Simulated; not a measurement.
## Run report: CH4FGaOSi, molecular dynamics

The run: molecular dynamics of CH4FGaOSi. Method and program: RKS BLYP-d3bj/6-31G*.

The geometry comes from this level: PBE0-D4/def2-TZVP. Figures and captions count atoms from 1; the log counts them from 0 in places.

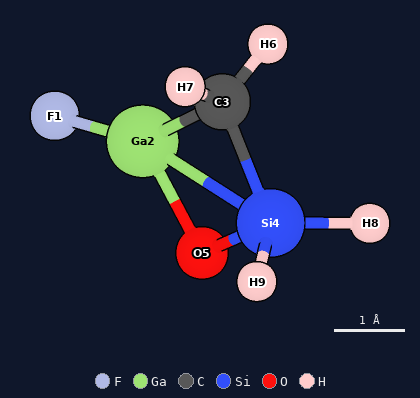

Figure 1. The input geometry (ball-and-stick view, seen at a tilt; atoms are numbered from 1 in the order of the input). Sticks mark near contacts.

### Results in brief

- outcome: finished
- mean temperature over the second half: 131 K
- trajectory: 30 steps, 15 fs
- ensemble: nvt_nose_hoover
- temperature in the input: 300 K
- time step: 0.5 fs
- potential energy (last step): −66116.9061 eV
- mean-field energy (last step): −66116.4787 eV
- dispersion energy (last step): −0.4275 eV
- SCF solution under orbital rotations (last step): stable
- largest force (length of the vector) (last step): 1.682 eV/Å
- dipole moment (last step): 3.08 D
- hardware: 4 threads of AMD EPYC, 23 GiB of memory available, shared host
- wall time: 32 s (CPU time 2 min)
- peak memory: 0.19 GiB

### Notes

So short a trajectory is not equilibrated. The temperature stays far from the 300 K of the thermostat over the second half: the run isn't equilibrated.

### Input
```yaml
crystal:
  periodic: [false, false, false]
  atoms:
    - {symbol: F, position_ang: [-0.587483, 0.371998, -3.166112]}
    - {symbol: Ga, position_ang: [-0.274196, 0.172885, -1.472396]}
    - {symbol: C, position_ang: [1.030640, 0.091935, 0.005796]}
    - {symbol: Si, position_ang: [-0.543381, -0.187493, 1.033424]}
    - {symbol: O, position_ang: [-1.601954, -0.111571, -0.243561]}
    - {symbol: H, position_ang: [1.737091, -0.735658, -0.067412]}
    - {symbol: H, position_ang: [1.579334, 1.020321, 0.168182]}
    - {symbol: H, position_ang: [-0.562049, -1.510714, 1.710196]}
    - {symbol: H, position_ang: [-0.777993, 0.888297, 2.031883]}
basis:
  gaussian: {orbitals: "6-31G*"}
hamiltonian: {xc: {name: BLYP}, dispersion: d3bj}
md: {timestep: 0.5 fs, n_steps: 30, ensemble: nvt_nose_hoover, temperature: 300, initial_velocities: maxwell_boltzmann, seed: 489}
```

Run as:
```bash
dft run in.yaml --threads 4 --pin off --events-out ev --progress --plain --max-ram 10444MiB
```

### Output
```
Functional definition: BLYP
  name "BLYP"
  cite "Becke, Phys. Rev. A 38, 3098 (1988) doi:10.1103/PhysRevA.38.3098"
  cite "Lee, Yang & Parr, Phys. Rev. B 37, 785 (1988) doi:10.1103/PhysRevB.37.785"
  parameter beta = 0.0042
  parameter a = 0.04918
  parameter b = 0.132
  parameter c = 0.2533
  parameter d = 0.349
  exchange = b88_x(beta = beta)
  correlation = lyp_c(a = a, b = b, c = c, d = d)
1200 factors; their error is unknown
mean field evaluation 1: about -66100.0015 eV, gradient 9.4e1 eV
mean field evaluation 2: about -65982.3000 eV, gradient 2.2e2 eV
mean field evaluation 4: about -66116.0135 eV, gradient 2.0e1 eV
mean field evaluation 8: about -66116.6485 eV, gradient 3.4e-1 eV
mean field evaluation 16: about -66116.5844 eV, gradient 1.7e-3 eV
mean field -66116.58443774 eV, -2429.7396626563 hartree, gradient 3.4e-5 eV, S^2 0.000000; 0 other end points of the search recorded, 0 dependent functions left out
the calculation of the forces begins
reference -66116.58481314 eV, -2429.7396764520 hartree; 36, 36 occupied and 71, 71 virtual orbitals, 1200 factors
md step     0: t =     0.00 fs  T =   300.0 K  F+E_penalty+E_count = -66117.01301698 eV  E_kin = 0.271446 eV  conserved = -66116.74157098 eV  (29 SCF iters)
these checks for a lower state are left out or cut short: starts, cluster_reference, orbital_swaps, neighbouring_geometries, increment
1200 factors; their error is unknown
mean field -66116.57629197 eV, -2429.7393633048 hartree, gradient 2.3e-5 eV, S^2 0.000000; 0 other end points of the search recorded, 0 dependent functions left out
the calculation of the forces begins
reference -66116.57666731 eV, -2429.7393770983 hartree; 36, 36 occupied and 71, 71 virtual orbitals, 1200 factors
md step     1: t =     0.50 fs  T =   291.3 K  F+E_penalty+E_count = -66117.00507401 eV  E_kin = 0.263570 eV  conserved = -66116.74150375 eV  (33 SCF iters)
[... from here on the SCF iterations and repeated set-up lines of each step are left out, up to the last step ...]
md step     2: t =     1.00 fs  T =   273.7 K  F+E_penalty+E_count = -66116.98896763 eV  E_kin = 0.247651 eV  conserved = -66116.74131713 eV  (33 SCF iters)
md step     3: t =     1.50 fs  T =   250.3 K  F+E_penalty+E_count = -66116.96751371 eV  E_kin = 0.226438 eV  conserved = -66116.74107753 eV  (33 SCF iters)
md step     4: t =     2.00 fs  T =   225.0 K  F+E_penalty+E_count = -66116.94442532 eV  E_kin = 0.203582 eV  conserved = -66116.74084883 eV  (32 SCF iters)
md step     5: t =     2.50 fs  T =   201.9 K  F+E_penalty+E_count = -66116.92331098 eV  E_kin = 0.182645 eV  conserved = -66116.74067655 eV  (32 SCF iters)
md step     6: t =     3.00 fs  T =   183.9 K  F+E_penalty+E_count = -66116.90692519 eV  E_kin = 0.166357 eV  conserved = -66116.74058652 eV  (32 SCF iters)
md step     7: t =     3.50 fs  T =   172.6 K  F+E_penalty+E_count = -66116.89672928 eV  E_kin = 0.156169 eV  conserved = -66116.74058775 eV  (31 SCF iters)
md step     8: t =     4.00 fs  T =   168.1 K  F+E_penalty+E_count = -66116.89273498 eV  E_kin = 0.152101 eV  conserved = -66116.74067455 eV  (32 SCF iters)
md step     9: t =     4.50 fs  T =   168.9 K  F+E_penalty+E_count = -66116.89358962 eV  E_kin = 0.152818 eV  conserved = -66116.74082843 eV  (31 SCF iters)
md step    10: t =     5.00 fs  T =   172.3 K  F+E_penalty+E_count = -66116.89687527 eV  E_kin = 0.155933 eV  conserved = -66116.74101902 eV  (32 SCF iters)
md step    11: t =     5.50 fs  T =   175.2 K  F+E_penalty+E_count = -66116.89961001 eV  E_kin = 0.158506 eV  conserved = -66116.74120422 eV  (32 SCF iters)
md step    12: t =     6.00 fs  T =   174.3 K  F+E_penalty+E_count = -66116.89893487 eV  E_kin = 0.157729 eV  conserved = -66116.74133303 eV  (32 SCF iters)
md step    13: t =     6.50 fs  T =   167.7 K  F+E_penalty+E_count = -66116.89291823 eV  E_kin = 0.151718 eV  conserved = -66116.74135679 eV  (32 SCF iters)
md step    14: t =     7.00 fs  T =   155.0 K  F+E_penalty+E_count = -66116.88129439 eV  E_kin = 0.140232 eV  conserved = -66116.74124992 eV  (32 SCF iters)
md step    15: t =     7.50 fs  T =   138.2 K  F+E_penalty+E_count = -66116.86581960 eV  E_kin = 0.125005 eV  conserved = -66116.74103320 eV  (32 SCF iters)
md step    16: t =     8.00 fs  T =   120.9 K  F+E_penalty+E_count = -66116.84990422 eV  E_kin = 0.109371 eV  conserved = -66116.74078320 eV  (32 SCF iters)
md step    17: t =     8.50 fs  T =   107.3 K  F+E_penalty+E_count = -66116.83742102 eV  E_kin = 0.097097 eV  conserved = -66116.74060457 eV  (32 SCF iters)
md step    18: t =     9.00 fs  T =   100.4 K  F+E_penalty+E_count = -66116.83111413 eV  E_kin = 0.090850 eV  conserved = -66116.74057530 eV  (30 SCF iters)
md step    19: t =     9.50 fs  T =   100.7 K  F+E_penalty+E_count = -66116.83144877 eV  E_kin = 0.091099 eV  conserved = -66116.74069364 eV  (32 SCF iters)
md step    20: t =    10.00 fs  T =   106.2 K  F+E_penalty+E_count = -66116.83662765 eV  E_kin = 0.096126 eV  conserved = -66116.74088219 eV  (32 SCF iters)
md step    21: t =    10.50 fs  T =   114.0 K  F+E_penalty+E_count = -66116.84373682 eV  E_kin = 0.103119 eV  conserved = -66116.74104043 eV  (32 SCF iters)
md step    22: t =    11.00 fs  T =   121.2 K  F+E_penalty+E_count = -66116.85025659 eV  E_kin = 0.109623 eV  conserved = -66116.74110467 eV  (32 SCF iters)
md step    23: t =    11.50 fs  T =   126.6 K  F+E_penalty+E_count = -66116.85505503 eV  E_kin = 0.114510 eV  conserved = -66116.74107125 eV  (31 SCF iters)
md step    24: t =    12.00 fs  T =   130.5 K  F+E_penalty+E_count = -66116.85848776 eV  E_kin = 0.118092 eV  conserved = -66116.74098211 eV  (31 SCF iters)
md step    25: t =    12.50 fs  T =   134.4 K  F+E_penalty+E_count = -66116.86181171 eV  E_kin = 0.121574 eV  conserved = -66116.74088893 eV  (33 SCF iters)
md step    26: t =    13.00 fs  T =   139.6 K  F+E_penalty+E_count = -66116.86640707 eV  E_kin = 0.126300 eV  conserved = -66116.74082877 eV  (33 SCF iters)
md step    27: t =    13.50 fs  T =   147.2 K  F+E_penalty+E_count = -66116.87319547 eV  E_kin = 0.133180 eV  conserved = -66116.74081540 eV  (33 SCF iters)
md step    28: t =    14.00 fs  T =   157.4 K  F+E_penalty+E_count = -66116.88239896 eV  E_kin = 0.142440 eV  conserved = -66116.74084526 eV  (33 SCF iters)
md step    29: t =    14.50 fs  T =   169.8 K  F+E_penalty+E_count = -66116.89357114 eV  E_kin = 0.153646 eV  conserved = -66116.74090711 eV  (33 SCF iters)
these checks for a lower state are left out or cut short: starts, cluster_reference, orbital_swaps, neighbouring_geometries, increment
1200 factors; their error is unknown
mean field -66116.47827620 eV, -2429.7357612917 hartree, gradient 2.4e-5 eV, S^2 0.000000; 0 other end points of the search recorded, 0 dependent functions left out
the calculation of the forces begins
reference -66116.47865313 eV, -2429.7357751436 hartree; 36, 36 occupied and 71, 71 virtual orbitals, 1200 factors
1200 factors; their error is unknown
mean field evaluation 256: about -66116.0355 eV, gradient 1.7e1 eV
mean field -66116.47827620 eV, -2429.7357612917 hartree, gradient 2.4e-5 eV, S^2 0.000000; 1 other end points of the search recorded, 0 dependent functions left out
the calculation of the forces begins
reference -66116.47865313 eV, -2429.7357751436 hartree; 36, 36 occupied and 71, 71 virtual orbitals, 1200 factors
md step    30: t =    15.00 fs  T =   183.3 K  F+E_penalty+E_count = -66116.90575967 eV  E_kin = 0.165860 eV  conserved = -66116.74098890 eV  (30 SCF iters)
```

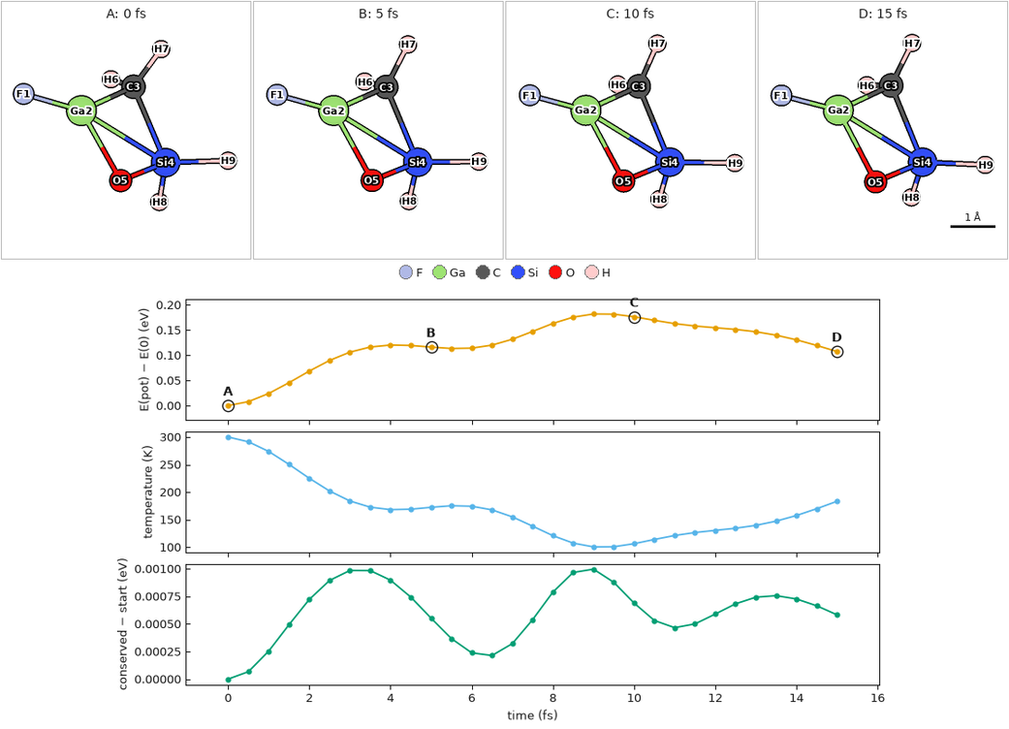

Figure 2. Frames of the molecular dynamics (ball-and-stick, seen at a tilt) above the curves, on which the letters mark them. The trajectory kept here has 31 frames over 15 fs. The temperature starts at 300 K, ranges from 100 to 300 K and averages 131 K over the second half. The potential energy ends 0.107 eV above its first value. The conserved quantity stays within 0.001 eV. After an unweighted best fit of the last frame on the first, the root-mean-square displacement is 0.10 Å, and H7 has moved furthest (0.17 Å).

```
Total energy: -66116.90613660 eV, -2429.7514848714 hartree
Atom 0 at    -0.611480     0.359028    -3.130007 Å, force    -0.265190     0.215979    -1.646600 eV/Å
Atom 1 at    -0.264641     0.175847    -1.471027 Å, force     0.452183    -0.197080     0.590323 eV/Å
Atom 2 at     1.065412     0.104611     0.021823 Å, force     0.487069    -0.989201    -0.184203 eV/Å
Atom 3 at    -0.536320    -0.184083     1.033312 Å, force    -0.648036     0.173803    -0.247874 eV/Å
Atom 4 at    -1.659394    -0.109884    -0.294470 Å, force     0.461616    -0.076603     1.031886 eV/Å
Atom 5 at     1.671605    -0.866347    -0.011375 Å, force    -0.395258     1.218192    -0.109665 eV/Å
Atom 6 at     1.695234     1.011329     0.016421 Å, force    -0.049218    -0.257976     0.329412 eV/Å
Atom 7 at    -0.448328    -1.552307     1.608319 Å, force    -0.068762    -0.120754     0.167370 eV/Å
Atom 8 at    -0.850154     0.836307     2.074489 Å, force     0.025596     0.033640     0.069349 eV/Å
Dipole moment:     0.587567     0.038184     0.254944 e Å
```

### Trajectory as extended XYZ (Å, eV, eV/Å), 11 of the 31 frames kept, from step=0 to step=30
```
9
Properties=species:S:1:pos:R:3:forces:R:3 step=0 time_fs=0.0 energy=-66117.01302 temperature=300.0
F    -0.5875    0.3720   -3.1661   -0.1668   0.0790  -0.7001
Ga   -0.2742    0.1729   -1.4724    0.5073   0.1130  -0.5024
C     1.0306    0.0919    0.0058    0.3326  -0.0076   0.2805
Si   -0.5434   -0.1875    1.0334    0.2694  -0.1166   1.0490
O    -1.6020   -0.1116   -0.2436   -1.3393  -0.0793  -0.3073
H     1.7371   -0.7357   -0.0674    0.2068  -0.2582  -0.0742
H     1.5793    1.0203    0.1682    0.1565   0.3007   0.0007
H    -0.5620   -1.5107    1.7102    0.0309  -0.1739   0.1057
H    -0.7780    0.8883    2.0319    0.0025   0.1429   0.1481
9
Properties=species:S:1:pos:R:3:forces:R:3 step=3 time_fs=1.5 energy=-66116.96751 temperature=250.3
F    -0.5881    0.3695   -3.1533   -0.2304   0.1355  -1.0883
Ga   -0.2743    0.1735   -1.4729    0.6114  -0.0002  -0.2115
C     1.0255    0.0958    0.0080    1.1706  -0.9902   0.1026
Si   -0.5419   -0.1865    1.0313    0.2107  -0.5659   0.6720
O    -1.6023   -0.1107   -0.2506   -1.3008  -0.0955  -0.1536
H     1.7514   -0.7678   -0.0443   -0.5658   0.5796  -0.0773
H     1.6030    1.0088    0.1225    0.1693   0.4422   0.1292
H    -0.5532   -1.5245    1.6952    0.0398  -0.0468   0.0643
H    -0.7815    0.8657    2.0082   -0.1048   0.5413   0.5626
9
Properties=species:S:1:pos:R:3:forces:R:3 step=6 time_fs=3.0 energy=-66116.90693 temperature=183.9
F    -0.5890    0.3671   -3.1417   -0.2916   0.1900  -1.4638
Ga   -0.2742    0.1740   -1.4735    0.7010  -0.1076   0.0960
C     1.0224    0.0980    0.0105    1.7521  -1.1512   0.0113
Si   -0.5402   -0.1859    1.0296    0.0978  -0.8228   0.4362
O    -1.6045   -0.1100   -0.2579   -1.2050  -0.1083   0.0302
H     1.7543   -0.7883   -0.0228   -0.8948   0.9452  -0.1250
H     1.6299    1.0063    0.0794   -0.0338   0.2279   0.2137
H    -0.5435   -1.5393    1.6816    0.0434   0.0969   0.0197
H    -0.7872    0.8545    1.9963   -0.1690   0.7300   0.7816
9
Properties=species:S:1:pos:R:3:forces:R:3 step=9 time_fs=4.5 energy=-66116.89359 temperature=168.9
F    -0.5903    0.3650   -3.1319   -0.3465   0.2390  -1.8025
Ga   -0.2738    0.1746   -1.4740    0.7745  -0.2002   0.4048
C     1.0225    0.0982    0.0129    1.9009  -0.6507  -0.0631
Si   -0.5385   -0.1860    1.0284   -0.0902  -0.6999   0.4550
O    -1.6082   -0.1094   -0.2651   -1.0627  -0.1180   0.2269
H     1.7387   -0.7892   -0.0041   -0.7388   0.7652  -0.1865
H     1.6559    1.0084    0.0410   -0.3292  -0.1149   0.2990
H    -0.5329   -1.5520    1.6684    0.0405   0.2070  -0.0060
H    -0.7964    0.8584    2.0007   -0.1485   0.5725   0.6724
9
Properties=species:S:1:pos:R:3:forces:R:3 step=12 time_fs=6.0 energy=-66116.89894 temperature=174.3
F    -0.5919    0.3631   -3.1240   -0.3906   0.2787  -2.0789
Ga   -0.2733    0.1750   -1.4744    0.8267  -0.2733   0.6895
C     1.0259    0.0973    0.0153    1.4475   0.2294  -0.1433
Si   -0.5368   -0.1865    1.0274   -0.3228  -0.2650   0.6432
O    -1.6134   -0.1089   -0.2720   -0.8839  -0.1248   0.4200
H     1.7079   -0.7746    0.0106   -0.1388   0.0525  -0.2365
H     1.6751    1.0083    0.0091   -0.5136  -0.3131   0.3898
H    -0.5214   -1.5604    1.6552    0.0323   0.2506  -0.0018
H    -0.8087    0.8742    2.0192   -0.0569   0.1649   0.3180
9
Properties=species:S:1:pos:R:3:forces:R:3 step=15 time_fs=7.5 energy=-66116.86582 temperature=138.2
F    -0.5940    0.3616   -3.1185   -0.4195   0.3054  -2.2692
Ga   -0.2725    0.1754   -1.4746    0.8486  -0.3247   0.9159
C     1.0318    0.0968    0.0174    0.5377   1.0979  -0.2130
Si   -0.5354   -0.1873    1.0270   -0.5407   0.2579   0.8158
O    -1.6198   -0.1087   -0.2783   -0.6776  -0.1284   0.5970
H     1.6745   -0.7593    0.0202    0.6457  -0.9127  -0.2597
H     1.6835    1.0020   -0.0146   -0.4685  -0.2441   0.4601
H    -0.5092   -1.5635    1.6419    0.0203   0.2187   0.0324
H    -0.8222    0.8936    2.0445    0.0540  -0.2699  -0.0792
9
Properties=species:S:1:pos:R:3:forces:R:3 step=18 time_fs=9.0 energy=-66116.83111 temperature=100.4
F    -0.5966    0.3604   -3.1156   -0.4294   0.3162  -2.3558
Ga   -0.2714    0.1757   -1.4745    0.8315  -0.3507   1.0505
C     1.0388    0.0982    0.0191   -0.1651   1.1271  -0.2423
Si   -0.5344   -0.1879    1.0272   -0.7040   0.6857   0.8579
O    -1.6271   -0.1086   -0.2839   -0.4529  -0.1294   0.7496
H     1.6542   -0.7626    0.0243    0.9615  -1.2740  -0.2624
H     1.6823    0.9907   -0.0283   -0.1886   0.0740   0.4878
H    -0.4965   -1.5620    1.6294    0.0059   0.1251   0.0872
H    -0.8346    0.9073    2.0683    0.1413  -0.5739  -0.3725
9
Properties=species:S:1:pos:R:3:forces:R:3 step=21 time_fs=10.5 energy=-66116.84374 temperature=114.0
F    -0.5996    0.3595   -3.1154   -0.4180   0.3102  -2.3299
Ga   -0.2700    0.1759   -1.4741    0.7749  -0.3486   1.0761
C     1.0455    0.1014    0.0204   -0.2327   0.0095  -0.2266
Si   -0.5340   -0.1879    1.0281   -0.7989   0.9247   0.7515
O    -1.6351   -0.1087   -0.2884   -0.2180  -0.1270   0.8723
H     1.6532   -0.7916    0.0228    0.5244  -0.5449  -0.2544
H     1.6771    0.9812   -0.0317    0.1925   0.4655   0.4735
H    -0.4838   -1.5579    1.6188   -0.0102   0.0035   0.1458
H    -0.8440    0.9090    2.0843    0.1861  -0.6930  -0.5085
9
Properties=species:S:1:pos:R:3:forces:R:3 step=24 time_fs=12.0 energy=-66116.85849 temperature=130.5
F    -0.6032    0.3591   -3.1179   -0.3850   0.2893  -2.1932
Ga   -0.2684    0.1760   -1.4734    0.6873  -0.3203   0.9963
C     1.0519    0.1047    0.0212    0.0393  -1.1793  -0.2104
Si   -0.5341   -0.1873    1.0295   -0.8215   0.9263   0.5181
O    -1.6433   -0.1089   -0.2917    0.0187  -0.1179   0.9609
H     1.6633   -0.8317    0.0158   -0.0980   0.5274  -0.2243
H     1.6759    0.9813   -0.0249    0.4048   0.5971   0.4415
H    -0.4712   -1.5536    1.6112   -0.0278  -0.1008   0.1881
H    -0.8495    0.8961    2.0896    0.1822  -0.6220  -0.4769
9
Properties=species:S:1:pos:R:3:forces:R:3 step=27 time_fs=13.5 energy=-66116.87319 temperature=147.2
F    -0.6071    0.3589   -3.1228   -0.3326   0.2569  -1.9584
Ga   -0.2666    0.1760   -1.4723    0.5777  -0.2688   0.8274
C     1.0583    0.1060    0.0217    0.3531  -1.5002  -0.2103
Si   -0.5349   -0.1859    1.0313   -0.7704   0.6667   0.1766
O    -1.6515   -0.1093   -0.2938    0.2482  -0.1006   1.0136
H     1.6718   -0.8613    0.0041   -0.4319   1.1824  -0.1705
H     1.6827    0.9935   -0.0085    0.2763   0.2795   0.4012
H    -0.4593   -1.5514    1.6077   -0.0472  -0.1476   0.1970
H    -0.8512    0.8701    2.0849    0.1268  -0.3682  -0.2768
9
Properties=species:S:1:pos:R:3:forces:R:3 step=30 time_fs=15.0 energy=-66116.90576 temperature=183.3
F    -0.6115    0.3590   -3.1300   -0.2652   0.2160  -1.6466
Ga   -0.2646    0.1758   -1.4710    0.4522  -0.1971   0.5903
C     1.0654    0.1046    0.0218    0.4871  -0.9892  -0.1842
Si   -0.5363   -0.1841    1.0333   -0.6480   0.1738  -0.2479
O    -1.6594   -0.1099   -0.2945    0.4616  -0.0766   1.0319
H     1.6716   -0.8663   -0.0114   -0.3953   1.2182  -0.1097
H     1.6952    1.0113    0.0164   -0.0492  -0.2580   0.3294
H    -0.4483   -1.5523    1.6083   -0.0688  -0.1208   0.1674
H    -0.8502    0.8363    2.0745    0.0256   0.0336   0.0693
```
